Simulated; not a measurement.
# Br_S (−1) in a 54-atom cell of ZnS (F-43m), part 2 of 2

One charge state (−1) of a substitutional impurity in ZnS (F-43m), run in a cell of 54 host atoms with 1 S taken out and 1 Br put in.

Plane-wave PAW DFT, r2SCAN; relaxation and single points of a defect supercell at fixed charge in a uniform background.

So far: Set-up; Relaxation, r2SCAN.

## (3) Single point

Level of this step: plane-wave PAW DFT, r2SCAN; single point of a charged defect supercell on the structure relaxed with r2SCAN; PAW set soft_1.

Defect states can disperse in a cell of this size, so the energy is taken again at a 2×2×2 shifted mesh, on the relaxed structure. This run also reports how far each state near the gap is spread.

The sampling is now a 2×2×2 shifted mesh.

qm1.point/input.yaml reads:

```yaml
crystal:
  checkpoint: "../qm1.relax.run"
  host: checkpoint
total_charge: -1
basis:
  ecutwfc: 500
  xc_grid: 2
hamiltonian:
  xc: r2scan
  pseudopotentials: { kind: paw, paw: { folder: soft_1 } }
kpoints:
  mp_grid: { grid: [2, 2, 2], shift: [0.5, 0.5, 0.5] }
scf:
  occupations: { method: fermi_dirac, width: 0.01 }
  max_iter: 60
output:
  forces: true
  eigenvalues: true
  charged_corrections:
    epsilon: 6.09
    static_epsilon: 9.21
    defect_position: [0.25, 0.583333, 0.583333]
  eigenstates: { localisation: true }
  populations: true
  band_densities: [{ bands: [v1, v1] }, { bands: [c1, c1] }]
  write_density: true
  write_potential: true
  volumetric_format: npy
checkpoint:
  read: "../qm1.relax.run"
  write: "../qm1.point.run"
  compress: false
  write_wavefunctions: false
  write_every: 100000
```

Command:

```
$ dft run input.yaml --threads 4 --pin off --max-ram 15073MiB --backend cpu --events-out ev --progress --plain --runs-dir out
```

Numbers of over 12 decimals in the logs are rounded to 6 here.

What it wrote:

```text
[...]
crystal.checkpoint: the structure is that of <dir>, a `relax` run, at its step 5: its result, under r2scan at a charge of -1 e; 54 atoms read, 0 with a starting moment; crystal.structure_sha256 for this input is
[...]
Crystal: 54 atoms, lattice volume = 1057.178 Å³
Basis set: ecut = 500 eV, 26813 PW (Γ), exchange–correlation on 180×180×180 points (8 copies of the dense FFT grid, shifted against one another)
Bands: 298, of which v1, the nominal top of the filled ones, is band 244 counted from 1 (243 counted from 0)
Symmetry: 1 space group operations
[...]
k-points: 4 of 8 (time reversal used)
[...]
Stability of the state it starts from, as read at its close in the unpolarized treatment: not read negative (Ritz values of 1 − χ₀K, real part plus size of imaginary part, from 1.0 to 2.2, by its mixing steps under no symmetry)
[...]
SCF iter  16: F=-116178.126264 eV  HF=-116178.126264 eV  |F-HF|=5.31e-8  |Δ(HF+E_count)|=   1.46e-8  Δρ=1.30e-6  dr2=8.26e-8  dr2_τ=2.87e-10  ethr=2.05e-11  ⟨swp⟩=21.8  Hψ=12317  notcnv=0
SCF 1 converged in 16 iterations: F = -116178.126264 eV  dr2 = 8.26e-8
[...]
SCF converged after 16 iterations
Free energy (F): -116178.126264 eV
[...]
Internal energy: -116178.109979 eV  (E = F + TS)
E sigma→0 (E₀):  -116178.118121 eV
Entropy (-TS):   -0.016285 eV (-0.302 meV/atom)
Fermi energy:    9.462236 eV
[...]
--- Forces (eV/Å), atoms counted from 1 ---
  atom   1  Zn     0.01423323     0.06014270     0.06079102
  atom   2  S     -0.07759792    -0.02380352    -0.02314296
  [... 1 atom left out ...]
  atom   4  S     -0.02251173    -0.05261780    -0.02362387
  [... 3 atoms left out ...]
  atom   8  S     -0.02438609    -0.02672788    -0.05298278
  [... 1 atom left out ...]
  atom  10  Br    -0.04486294    -0.04762971    -0.04617919
  [... 3 atoms left out ...]
  atom  14  S     -0.03618490    -0.03635972    -0.06740754
  [... 2 atoms left out ...]
  atom  17  Zn     0.11916571    -0.00363531    -0.00391627
  [... 4 atoms left out ...]
  atom  22  S     -0.03878040    -0.06856897    -0.03650785
  [... 3 atoms left out ...]
  atom  26  S     -0.03439628    -0.03630339    -0.06734791
  [... 2 atoms left out ...]
  atom  29  Zn    -0.00377087     0.11987113    -0.00625539
  [... 3 atoms left out ...]
  atom  33  Zn    -0.00365133    -0.00366583     0.11886006
  [... 1 atom left out ...]
  atom  35  Zn     0.11873276     0.12097867     0.11651999
  [... 19 atoms left out ...]
  max |Σ_I F_I| component: 3.32e-4 eV/Å
--- Charged-cell corrections in eV (Makov–Payne, q = -1.000 e, ε = 6.090 of the electrons, 9.210 with the ions) ---
[...]
E_corr1          = +0.335193  (monopole, q²α_M/2εL)
  F Makov-Payne    = n/a  (the rows are of the electrons' constant alone; dft place-levels tells what screens the charge)
[...]
--- Band table (eV) ---
[...]
[... further k-points left out ...]
--- Löwdin populations: 54 sites ---
  site symbol       q [e]
     0     Zn     10.6952
     1      S      7.1398
  [... 1 atom left out ...]
     3      S      7.1353
  [... 3 atoms left out ...]
     7      S      7.1353
  [... 1 atom left out ...]
     9     Br      7.6071
  [... 3 atoms left out ...]
    13      S      7.1340
  [... 2 atoms left out ...]
    16     Zn     10.7284
  [... 4 atoms left out ...]
    21      S      7.1341
  [... 3 atoms left out ...]
    25      S      7.1340
  [... 2 atoms left out ...]
    28     Zn     10.7283
  [... 3 atoms left out ...]
    32     Zn     10.7283
  [... 1 atom left out ...]
    34     Zn     10.7296
  [... 19 atoms left out ...]
  spilling = 0.012117 (of n_electrons = 488.000000)
--- Band densities, each state counted as filled ---
  window                                       electrons  max residual (eV)  cut levels
  bands: [v1, v1]                               2.000000             3.4e-9           0
  bands: [c1, c1]                               2.000000             3.0e-8           0
```

Run time: 4.5 min. Hardware: 4 threads of Arm Neoverse V1, shared host; peak memory 7.2 GiB.

Under r2SCAN at a 2×2×2 shifted mesh the largest force component on this structure is 0.12 eV/Å, so it isn't at rest in these settings.

From eigenstates.tsv, first k-point; energies on the run's zero. The participation number counts the atoms that a state is spread over, of 54; bands count from 0.

| spin | band | energy (eV) | occupation | participation | largest share on | share |
| --- | --- | --- | --- | --- | --- | --- |
| both | 239 | 5.114 | 2.00 | 41.8 | S36 | 0.04 |
| both | 240 | 5.114 | 2.00 | 41.8 | S36 | 0.04 |
| both | 241 | 5.530 | 2.00 | 39.8 | S30 | 0.04 |
| both | 242 | 5.530 | 2.00 | 39.8 | S32 | 0.04 |
| both | 243 | 8.708 | 2.00 | 52.6 | Zn35 | 0.03 |
| both | 244 | 9.424 | 1.96 | 45.7 | Zn35 | 0.04 |
| both | 245 | 9.593 | 0.00 | 49.1 | Zn35 | 0.04 |
| both | 246 | 9.643 | 0.00 | 43.2 | Zn33 | 0.04 |
| both | 247 | 9.790 | 0.00 | 44.7 | Zn33 | 0.05 |
| both | 248 | 9.790 | 0.00 | 44.7 | Zn29 | 0.05 |
| both | 249 | 9.826 | 0.00 | 40.6 | Zn35 | 0.09 |

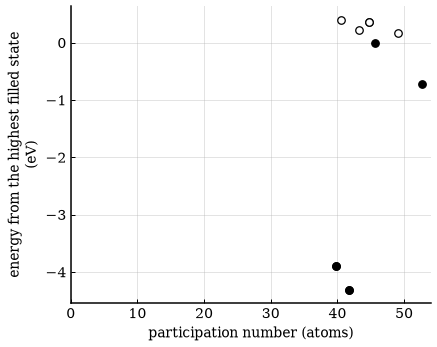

States next to the filling edge at the first k-point: energy against spread. Filled marks are occupied, open marks empty.

Löwdin populations of the atoms near the centre, and their excess over far atoms of the same element, which can also hold differences between inequivalent host sites (the log counts sites from 0):

| atom | distance from the centre (Å) | electrons | excess |
| --- | --- | --- | --- |
| Br10 | 0.01 | 7.607 | - |
| Zn33 | 2.61 | 10.728 | 0.033 |
| Zn29 | 2.61 | 10.728 | 0.032 |
| Zn17 | 2.61 | 10.728 | 0.033 |
| Zn35 | 2.62 | 10.730 | 0.034 |
| S8 | 3.83 | 7.135 | -0.004 |
| S26 | 3.83 | 7.134 | -0.006 |
| S14 | 3.83 | 7.134 | -0.006 |

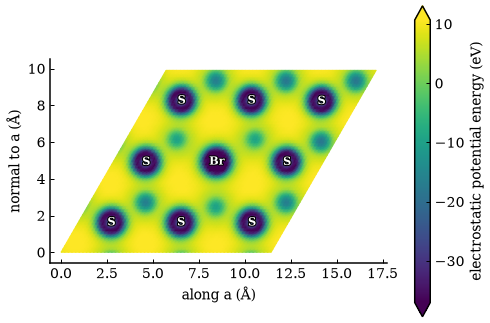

Electrostatic potential energy in the ac plane at fractional y = 0.583, through the centre, with atoms of S and Br within 0.45 Å of it. With pseudopotentials it is smooth inside the atoms' cores, unlike the true potential.

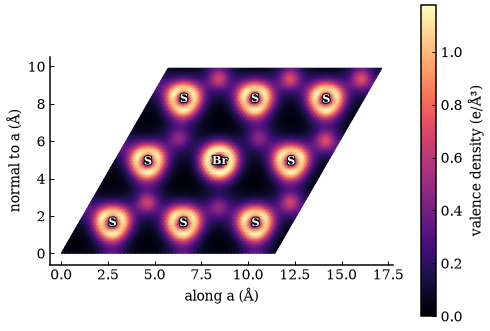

Valence density in the ac plane at fractional y = 0.583, through the centre, with atoms of S and Br within 0.45 Å of it. It is the smooth field of the valence electrons, not physical close to the nuclei.

From the caveats of place-levels on the r2SCAN run of this state at a 2×2×2 shifted mesh, each cut to its opening words:

- charge −1: it parts from the run at its places by a charge that spreads by about 3.4 Å along one vector (1.6 Å or more is wide), by its potential at epsilon 6.09, taken [...]
- charge −1: the host's ions (past the first shell or, of a walk that freed a part, those that it held) aren't shown at rest: they stand up to 0.033 Å off their sites, 1.24 [...]

## (4) Results

```yaml
charge: −1
total_moment: none, the run has no spin polarisation
energy_over_the_lowest_state_of_this_charge_uncorrected: 0.09 eV
energy_gained_in_the_first_finished_relaxation_of_this_state_as_set_up: 1.53 eV, from the randomly displaced start
largest_displacement_from_the_ideal_sites: 0.28 Å
neighbours_of_br10: Zn 2.60, Zn 2.62, Zn 2.62, Zn 2.62, S 3.82, S 3.83, S 3.83, S 3.83, S 3.83, S 3.83, S 3.83, S 3.83, S 3.83, S 3.84 Å
move_of_br10_off_its_site: 0.02 Å
states_at_the_filling_edge: filled in part
```

What this shows: At charge −1 the cell relaxes by 1.53 eV from its start (a figure that depends in part on that start) in its first finished relaxation; after the last one (r2SCAN) atoms stand up to 0.28 Å from the ideal sites. place-levels (r2SCAN) holds charge −1 at 2 μB (lowest) and 0 μB (0.07 eV over the lowest), and puts (0/−1) at 3.29 eV (with band filling) above the valence top, with a gap of 2.70 eV. Another run of this charge, with another spin or start, lies 0.09 eV lower under r2SCAN at a 2×2×2 shifted mesh, a margin that sampling or further relaxation can turn. The energy fell by 1.529 eV from the randomly displaced start; against the sites as typed, Zn35 ends farthest off, by 0.28 Å, once the mean shift is taken out. Under r2SCAN at a 2×2×2 shifted mesh, some levels at the filling edge are filled in part, under a smearing of 0.01 eV. Keep in mind: r2SCAN makes the gap too small and tends to spread out bound carriers; force components of up to 0.12 eV/Å remain in a run at the final settings.

[Logs are printed without paths, hosts, clocks, repeated set-up lines and the standing remarks that a program may print on its own settings, such as how far it seeks lower states.]

[Hosts, paths, dates, database ids (printed as entryN), source tags and the programs' standing remarks are cut or masked in the printed files.]

[A defect's name tells the site on which it was built; relaxed atoms can leave that site.]

[For some hosts the program warned that the k-mesh of the response run may be too coarse for force constants and the static dielectric constant; such warnings are not shown here.]
